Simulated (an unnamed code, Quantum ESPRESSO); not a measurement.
## BP (P6_3mc): third-order response

Aim: Raman and infrared lines of BP (P6_3mc).

Calculated with Quantum ESPRESSO 8.0 development, patched; DFT LDA, scalar-relativistic, plane waves, PseudoDojo norm-conserving pseudopotentials.

## Step 1: The starting structure

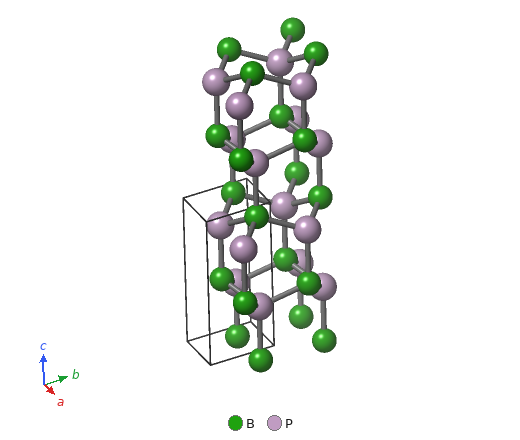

Start, viewed slightly off an axis; boron green, phosphorus pink. 2×2×2 cells are drawn. Some periodic images of atoms are drawn too.

## Step 2: A probe with smearing

A cheap run with smearing and empty bands tells whether the crystal has a gap, which decides between fixed occupations and smearing later on.

The input, probe.in:

```
&CONTROL
  calculation = 'scf'
  prefix      = 'x'
  outdir      = './tmp'
  pseudo_dir  = './pseudo'
  tprnfor     = .true.
  tstress     = .true.
  verbosity   = 'high'
/
&SYSTEM
  ibrav       = 4
  celldm(1)   = 6.02504336
  celldm(3)   = 1.65920634
  nat         = 4
  ntyp        = 2
  ecutwfc     = 68.0
  occupations = 'smearing'
  smearing    = 'gaussian'
  degauss     = 0.01
/
&ELECTRONS
  conv_thr         = 1.0d-07
  mixing_beta      = 0.7
  electron_maxstep = 100
/
ATOMIC_SPECIES
 B      10.8100  B.upf
 P      30.9738  P.upf
ATOMIC_POSITIONS crystal
 B      0.666666670   0.333333330   0.500407340
 B      0.333333330   0.666666670   0.000407340
 P      0.666666670   0.333333330   0.874592660
 P      0.333333330   0.666666670   0.374592660
K_POINTS automatic
 6 6 4 0 0 0
```

On the command line:

```bash
$ OMP_NUM_THREADS=1 mpirun -n 8 pw.x -nk 8 -in probe.in > probe.out
```

Output:

```text
[banners, grids, parts of the stress and lines that vanish by symmetry left out]
Program PWSCF v.8.0dev
     bravais-lattice index     =            4
     lattice parameter (alat)  =       6.0250  a.u.
[...]
kinetic-energy cutoff     =      68.0000  Ry
     charge density cutoff     =     272.0000  Ry
     scf convergence threshold =      1.0E-07
[...]
Exchange-correlation= SLA-PW-NOGX-NOGC
                           (   1   4   0   0   0   0   0)
[...]
12 Sym. Ops. (no inversion) found ( 6 have fractional translation)
[...]
(     0          1          0      )
                  (     0          0          1      )
[...]
(  0.0000000  1.0000000  0.0000000 )
                  (  0.0000000  0.0000000  1.0000000 )
[...]
(     0         -1          0      )       (  0.0000000 )
[...]
number of k points=    21  Gaussian smearing, width (Ry)=  0.0100
[...]
c_bands: 1 eigenvalues not converged on the other pools
[...]
c_bands: 1 eigenvalues not converged on the other pools
[...]
End of self-consistent calculation
[...]
the Fermi energy is     9.8358 ev
!    total energy              =     -39.77775977 Ry
[...]
convergence has been achieved in   6 iterations
[...]
atom    1 type  1   force =    -0.00000000   -0.00000000   -0.00080625
     atom    2 type  1   force =     0.00000000    0.00000000   -0.00080625
     atom    3 type  2   force =     0.00000000    0.00000000    0.00080625
     atom    4 type  2   force =     0.00000000    0.00000000    0.00080625
[...]
Total force =     0.001613     Total SCF correction =     0.000003
[...]
total   stress  (Ry/bohr**3)                   (kbar)     P=      -50.99
[...]
XML data file, charge density, pseudopotentials, collected wavefunctions

   JOB DONE.
```

The job ended after 2.1 s (8 MPI ranks of Arm Neoverse V2, shared host).

Read from the output:

| Property | Result |
| --- | --- |
| volume per atom | 11.64 Å³ |
| pressure | -5.100 GPa |
| gap on the k-mesh | 0.9253 eV |

A gap of 0.93 eV opens on this mesh, so the crystal is taken as an insulator; the start stands at -5.1 GPa.

## Step 3: Relaxation

The harmonic expansion starts where the forces on the atoms vanish, and stress shifts the frequencies, so cell and atoms are relaxed with tight thresholds.

The input, relax.in:

```
&CONTROL
  calculation   = 'vc-relax'
  prefix        = 'x'
  outdir        = './tmp'
  pseudo_dir    = './pseudo'
  tprnfor       = .true.
  tstress       = .true.
  forc_conv_thr = 2.0d-05
  etot_conv_thr = 1.0d-07
  nstep         = 40
/
&SYSTEM
  ibrav       = 4
  celldm(1)   = 6.02504336
  celldm(3)   = 1.65920634
  nat         = 4
  ntyp        = 2
  ecutwfc     = 68.0
  occupations = 'fixed'
  nbnd        = 10
/
&ELECTRONS
  conv_thr         = 1.0d-11
  mixing_beta      = 0.7
  electron_maxstep = 100
/
&IONS
/
&CELL
  press_conv_thr = 0.2
/
ATOMIC_SPECIES
 B      10.8100  B.upf
 P      30.9738  P.upf
ATOMIC_POSITIONS crystal
 B      0.666666670   0.333333330   0.500407340
 B      0.333333330   0.666666670   0.000407340
 P      0.666666670   0.333333330   0.874592660
 P      0.333333330   0.666666670   0.374592660
K_POINTS automatic
 9 9 4 0 0 0
```

On the command line:

```bash
$ OMP_NUM_THREADS=1 mpirun -n 8 pw.x -nk 8 -in relax.in > relax.out
```

Output:

```text
[banners, grids, parts of the stress and lines that vanish by symmetry left out]
[banner, memory and clock lines left out]
Program PWSCF v.8.0dev

[...]
kinetic-energy cutoff     =      68.0000  Ry
     charge density cutoff     =     272.0000  Ry
     scf convergence threshold =      1.0E-11
[...]
energy convergence thresh.=      1.0E-07
     force convergence thresh. =      2.0E-05
     press convergence thresh. =      2.0E-01
     Exchange-correlation= SLA-PW-NOGX-NOGC
                           (   1   4   0   0   0   0   0)
[...]
12 Sym. Ops. (no inversion) found ( 6 have fractional translation)
[...]
number of k points=    36
[...]
End of self-consistent calculation
[...]
highest occupied, lowest unoccupied level (ev):     9.3697   10.2976
!    total energy              =     -39.77924752 Ry
[...]
convergence has been achieved in  11 iterations
[...]
atom    1 type  1   force =     0.00000000    0.00000000   -0.00036041
     atom    2 type  1   force =    -0.00000000   -0.00000000   -0.00036041
     atom    3 type  2   force =     0.00000000   -0.00000000    0.00036041
     atom    4 type  2   force =     0.00000000   -0.00000000    0.00036041
     Total force =     0.000721     Total SCF correction =     0.000000
[...]
total   stress  (Ry/bohr**3)                   (kbar)     P=      -51.94
[...]
number of bfgs steps    =   0
[...]
CELL_PARAMETERS (alat=  6.02504336)
[...]
ATOMIC_POSITIONS (crystal)
B                0.6666666700        0.3333333300        0.5003712871
B                0.3333333300        0.6666666700        0.0003712871
P                0.6666666700        0.3333333300        0.8746287129
P                0.3333333300        0.6666666700        0.3746287129
[...]
New effective cutoffs (rho, wfc):  276.51   69.23
[...]
End of self-consistent calculation
[...]
highest occupied, lowest unoccupied level (ev):     9.7439   10.5650
!    total energy              =     -39.78095367 Ry
[...]
convergence has been achieved in   9 iterations
[...]
atom    1 type  1   force =     0.00000000    0.00000000    0.00045505
     atom    2 type  1   force =     0.00000000   -0.00000000    0.00045505
     atom    3 type  2   force =     0.00000000   -0.00000000   -0.00045505
     atom    4 type  2   force =    -0.00000000    0.00000000   -0.00045505
     Total force =     0.000910     Total SCF correction =     0.000000
[...]
total   stress  (Ry/bohr**3)                   (kbar)     P=       -7.98
[...]
number of bfgs steps    =   1
[...]
CELL_PARAMETERS (alat=  6.02504336)
[...]
ATOMIC_POSITIONS (crystal)
[...]
New effective cutoffs (rho, wfc):  277.39   69.45
[...]
End of self-consistent calculation
[...]
highest occupied, lowest unoccupied level (ev):     9.8145   10.6101
!    total energy              =     -39.78099219 Ry
[...]
convergence has been achieved in   9 iterations
[...]
atom    1 type  1   force =    -0.00000000   -0.00000000    0.00015894
     atom    2 type  1   force =     0.00000000    0.00000000    0.00015894
     atom    3 type  2   force =     0.00000000    0.00000000   -0.00015894
     atom    4 type  2   force =     0.00000000    0.00000000   -0.00015894
     Total force =     0.000318     Total SCF correction =     0.000000
[...]
total   stress  (Ry/bohr**3)                   (kbar)     P=        0.35
[...]
number of bfgs steps    =   2
[...]
CELL_PARAMETERS (alat=  6.02504336)
[...]
ATOMIC_POSITIONS (crystal)
[...]
New effective cutoffs (rho, wfc):  277.38   69.43
[...]
End of self-consistent calculation
[...]
highest occupied, lowest unoccupied level (ev):     9.8126   10.6074
!    total energy              =     -39.78099240 Ry
[...]
convergence has been achieved in   6 iterations
[...]
atom    1 type  1   force =     0.00000000    0.00000000    0.00007179
     atom    2 type  1   force =     0.00000000    0.00000000    0.00007179
     atom    3 type  2   force =    -0.00000000   -0.00000000   -0.00007179
     atom    4 type  2   force =    -0.00000000   -0.00000000   -0.00007179
     Total force =     0.000144     Total SCF correction =     0.000000
[...]
total   stress  (Ry/bohr**3)                   (kbar)     P=        0.01
[...]
number of bfgs steps    =   3
[...]
CELL_PARAMETERS (alat=  6.02504336)
[...]
ATOMIC_POSITIONS (crystal)
[...]
New effective cutoffs (rho, wfc):  277.39   69.43
[...]
End of self-consistent calculation
[...]
highest occupied, lowest unoccupied level (ev):     9.8129   10.6065
!    total energy              =     -39.78099243 Ry
[...]
convergence has been achieved in   4 iterations
[...]
atom    1 type  1   force =    -0.00000000    0.00000000    0.00000794
     atom    2 type  1   force =    -0.00000000   -0.00000000    0.00000794
     atom    3 type  2   force =     0.00000000   -0.00000000   -0.00000794
     atom    4 type  2   force =     0.00000000    0.00000000   -0.00000794
     Total force =     0.000016     Total SCF correction =     0.000000
[...]
total   stress  (Ry/bohr**3)                   (kbar)     P=       -0.02
[...]
bfgs converged in   5 scf cycles and   4 bfgs steps
[...]
End of BFGS Geometry Optimization
     Final enthalpy           =     -39.7809924269 Ry
     File ./tmp/x.bfgs deleted, as requested
[...]
CELL_PARAMETERS (alat=  6.02504336)
[...]
ATOMIC_POSITIONS (crystal)
[...]
P                0.6666666700        0.3333333300        0.8745496439
P                0.3333333300        0.6666666700        0.3745496439
[...]
Final scf calculation at the relaxed structure.
[...]
kinetic-energy cutoff     =      68.0000  Ry
     charge density cutoff     =     272.0000  Ry
     scf convergence threshold =      2.0E-13
[...]
press convergence thresh. =      2.0E-01
     Exchange-correlation= SLA-PW-NOGX-NOGC
                           (   1   4   0   0   0   0   0)
[...]
12 Sym. Ops. (no inversion) found ( 6 have fractional translation)
[...]
number of k points=    36
[...]
End of self-consistent calculation
[...]
highest occupied, lowest unoccupied level (ev):     9.8129   10.6066
!    total energy              =     -39.78088825 Ry
[...]
convergence has been achieved in  13 iterations
[...]
atom    1 type  1   force =    -0.00000000    0.00000000    0.00000858
     atom    2 type  1   force =     0.00000000   -0.00000000    0.00000858
     atom    3 type  2   force =     0.00000000    0.00000000   -0.00000858
     atom    4 type  2   force =     0.00000000    0.00000000   -0.00000858
     Total force =     0.000017     Total SCF correction =     0.000000
[...]
total   stress  (Ry/bohr**3)                   (kbar)     P=       -0.31
[...]
XML data file, charge density, pseudopotentials, collected wavefunctions
```

The job ended after 13 s (8 MPI ranks; 1.8 min of CPU time).

The steps of the relaxation:

```csv
step,energy less that of the first step (eV),largest force (eV/Å),pressure (GPa),volume (Å³)
1,0.0000,0.0093,-5.19,46.57
2,-0.0232,0.0117,-0.80,45.35
3,-0.0237,0.0041,0.03,45.13
4,-0.0237,0.0018,0.00,45.14
5,-0.0237,0.0002,0.00,45.14
6,-0.0223,0.0002,-0.03,45.14
```

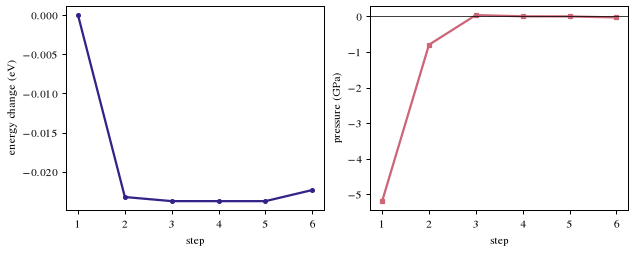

Energy and pressure along the relaxation.

```csv
"conventional cell, symmetrised",before,after,change
a (Å),3.188,3.155,-1.0 %
b (Å),3.188,3.155,-1.0 %
c (Å),5.290,5.236,-1.0 %
volume (Å³/atom),11.64,11.29,-3.1 %
```

The relaxed structure:

```
B P
1.0
     3.15534    0.00000    0.00000
    -1.57767    2.73260    0.00000
     0.00000    0.00000    5.23554
B P
2 2
Direct
  0.66667 0.33333 0.50045
  0.33333 0.66667 0.00045
  0.66667 0.33333 0.87455
  0.33333 0.66667 0.37455
```

The last row of the table of steps is pw.x's closing run on a basis chosen anew for the final cell, so its energy can jump.

This step gave:

* volume per atom: 11.29 Å³
* pressure: -0.03133 GPa
* gap on the k-mesh: 0.7937 eV

The volume changes by -3.1 % from the cell with which this run began.

## Step 4: Self-consistent run for the response

The response is built on this ground state, so it is converged far tighter than an energy would need. With a gap, occupations are fixed, which also allows the response to an electric field.

The input, scf.in:

```
&CONTROL
  calculation = 'scf'
  prefix      = 'x'
  outdir      = './tmp'
  pseudo_dir  = './pseudo'
  tprnfor     = .true.
  tstress     = .true.
/
&SYSTEM
  ibrav       = 4
  celldm(1)   = 5.96271961
  celldm(3)   = 1.65926465
  nat         = 4
  ntyp        = 2
  ecutwfc     = 68.0
  occupations = 'fixed'
  nbnd        = 10
/
&ELECTRONS
  conv_thr         = 1.0d-12
  mixing_beta      = 0.7
  electron_maxstep = 100
/
ATOMIC_SPECIES
 B      10.8100  B.upf
 P      30.9738  P.upf
ATOMIC_POSITIONS crystal
 B      0.666666667   0.333333333   0.500450356
 B      0.333333333   0.666666667   0.000450356
 P      0.666666667   0.333333333   0.874549644
 P      0.333333333   0.666666667   0.374549644
K_POINTS automatic
 9 9 4 0 0 0
```

On the command line:

```bash
$ OMP_NUM_THREADS=1 mpirun -n 8 pw.x -nk 8 -in scf.in > scf.out
```

Output:

```text
[banners, grids, parts of the stress and lines that vanish by symmetry left out]
[banner, memory and clock lines left out]
Program PWSCF v.8.0dev

[...]
kinetic-energy cutoff     =      68.0000  Ry
     charge density cutoff     =     272.0000  Ry
     scf convergence threshold =      1.0E-12
[...]
Exchange-correlation= SLA-PW-NOGX-NOGC
                           (   1   4   0   0   0   0   0)
[...]
12 Sym. Ops. (no inversion) found ( 6 have fractional translation)
[...]
number of k points=    36
[...]
End of self-consistent calculation
[...]
highest occupied, lowest unoccupied level (ev):     9.8129   10.6066
!    total energy              =     -39.78088825 Ry
[...]
convergence has been achieved in  13 iterations
[...]
atom    1 type  1   force =     0.00000000   -0.00000000    0.00000857
     atom    2 type  1   force =     0.00000000   -0.00000000    0.00000857
     atom    3 type  2   force =    -0.00000000   -0.00000000   -0.00000857
     atom    4 type  2   force =    -0.00000000   -0.00000000   -0.00000857
     Total force =     0.000017     Total SCF correction =     0.000000
[...]
total   stress  (Ry/bohr**3)                   (kbar)     P=       -0.31
[...]
XML data file, charge density, pseudopotentials, collected wavefunctions
```

The job ended after 3.9 s (8 MPI ranks; 31 s of CPU time).

The cell stands at -0.031 GPa, close enough for phonons.

[end of part 1 of 4]

[Host names and launcher messages were left out of these logs when they were recorded.]

[Logs are printed without paths, hosts, clocks, repeated set-up lines and the standing remarks that a program may print on its own settings, such as how far it seeks lower states.]

[Hosts, paths, dates, database ids (printed as entryN), source tags and the programs' standing remarks are cut or masked in the printed files.]
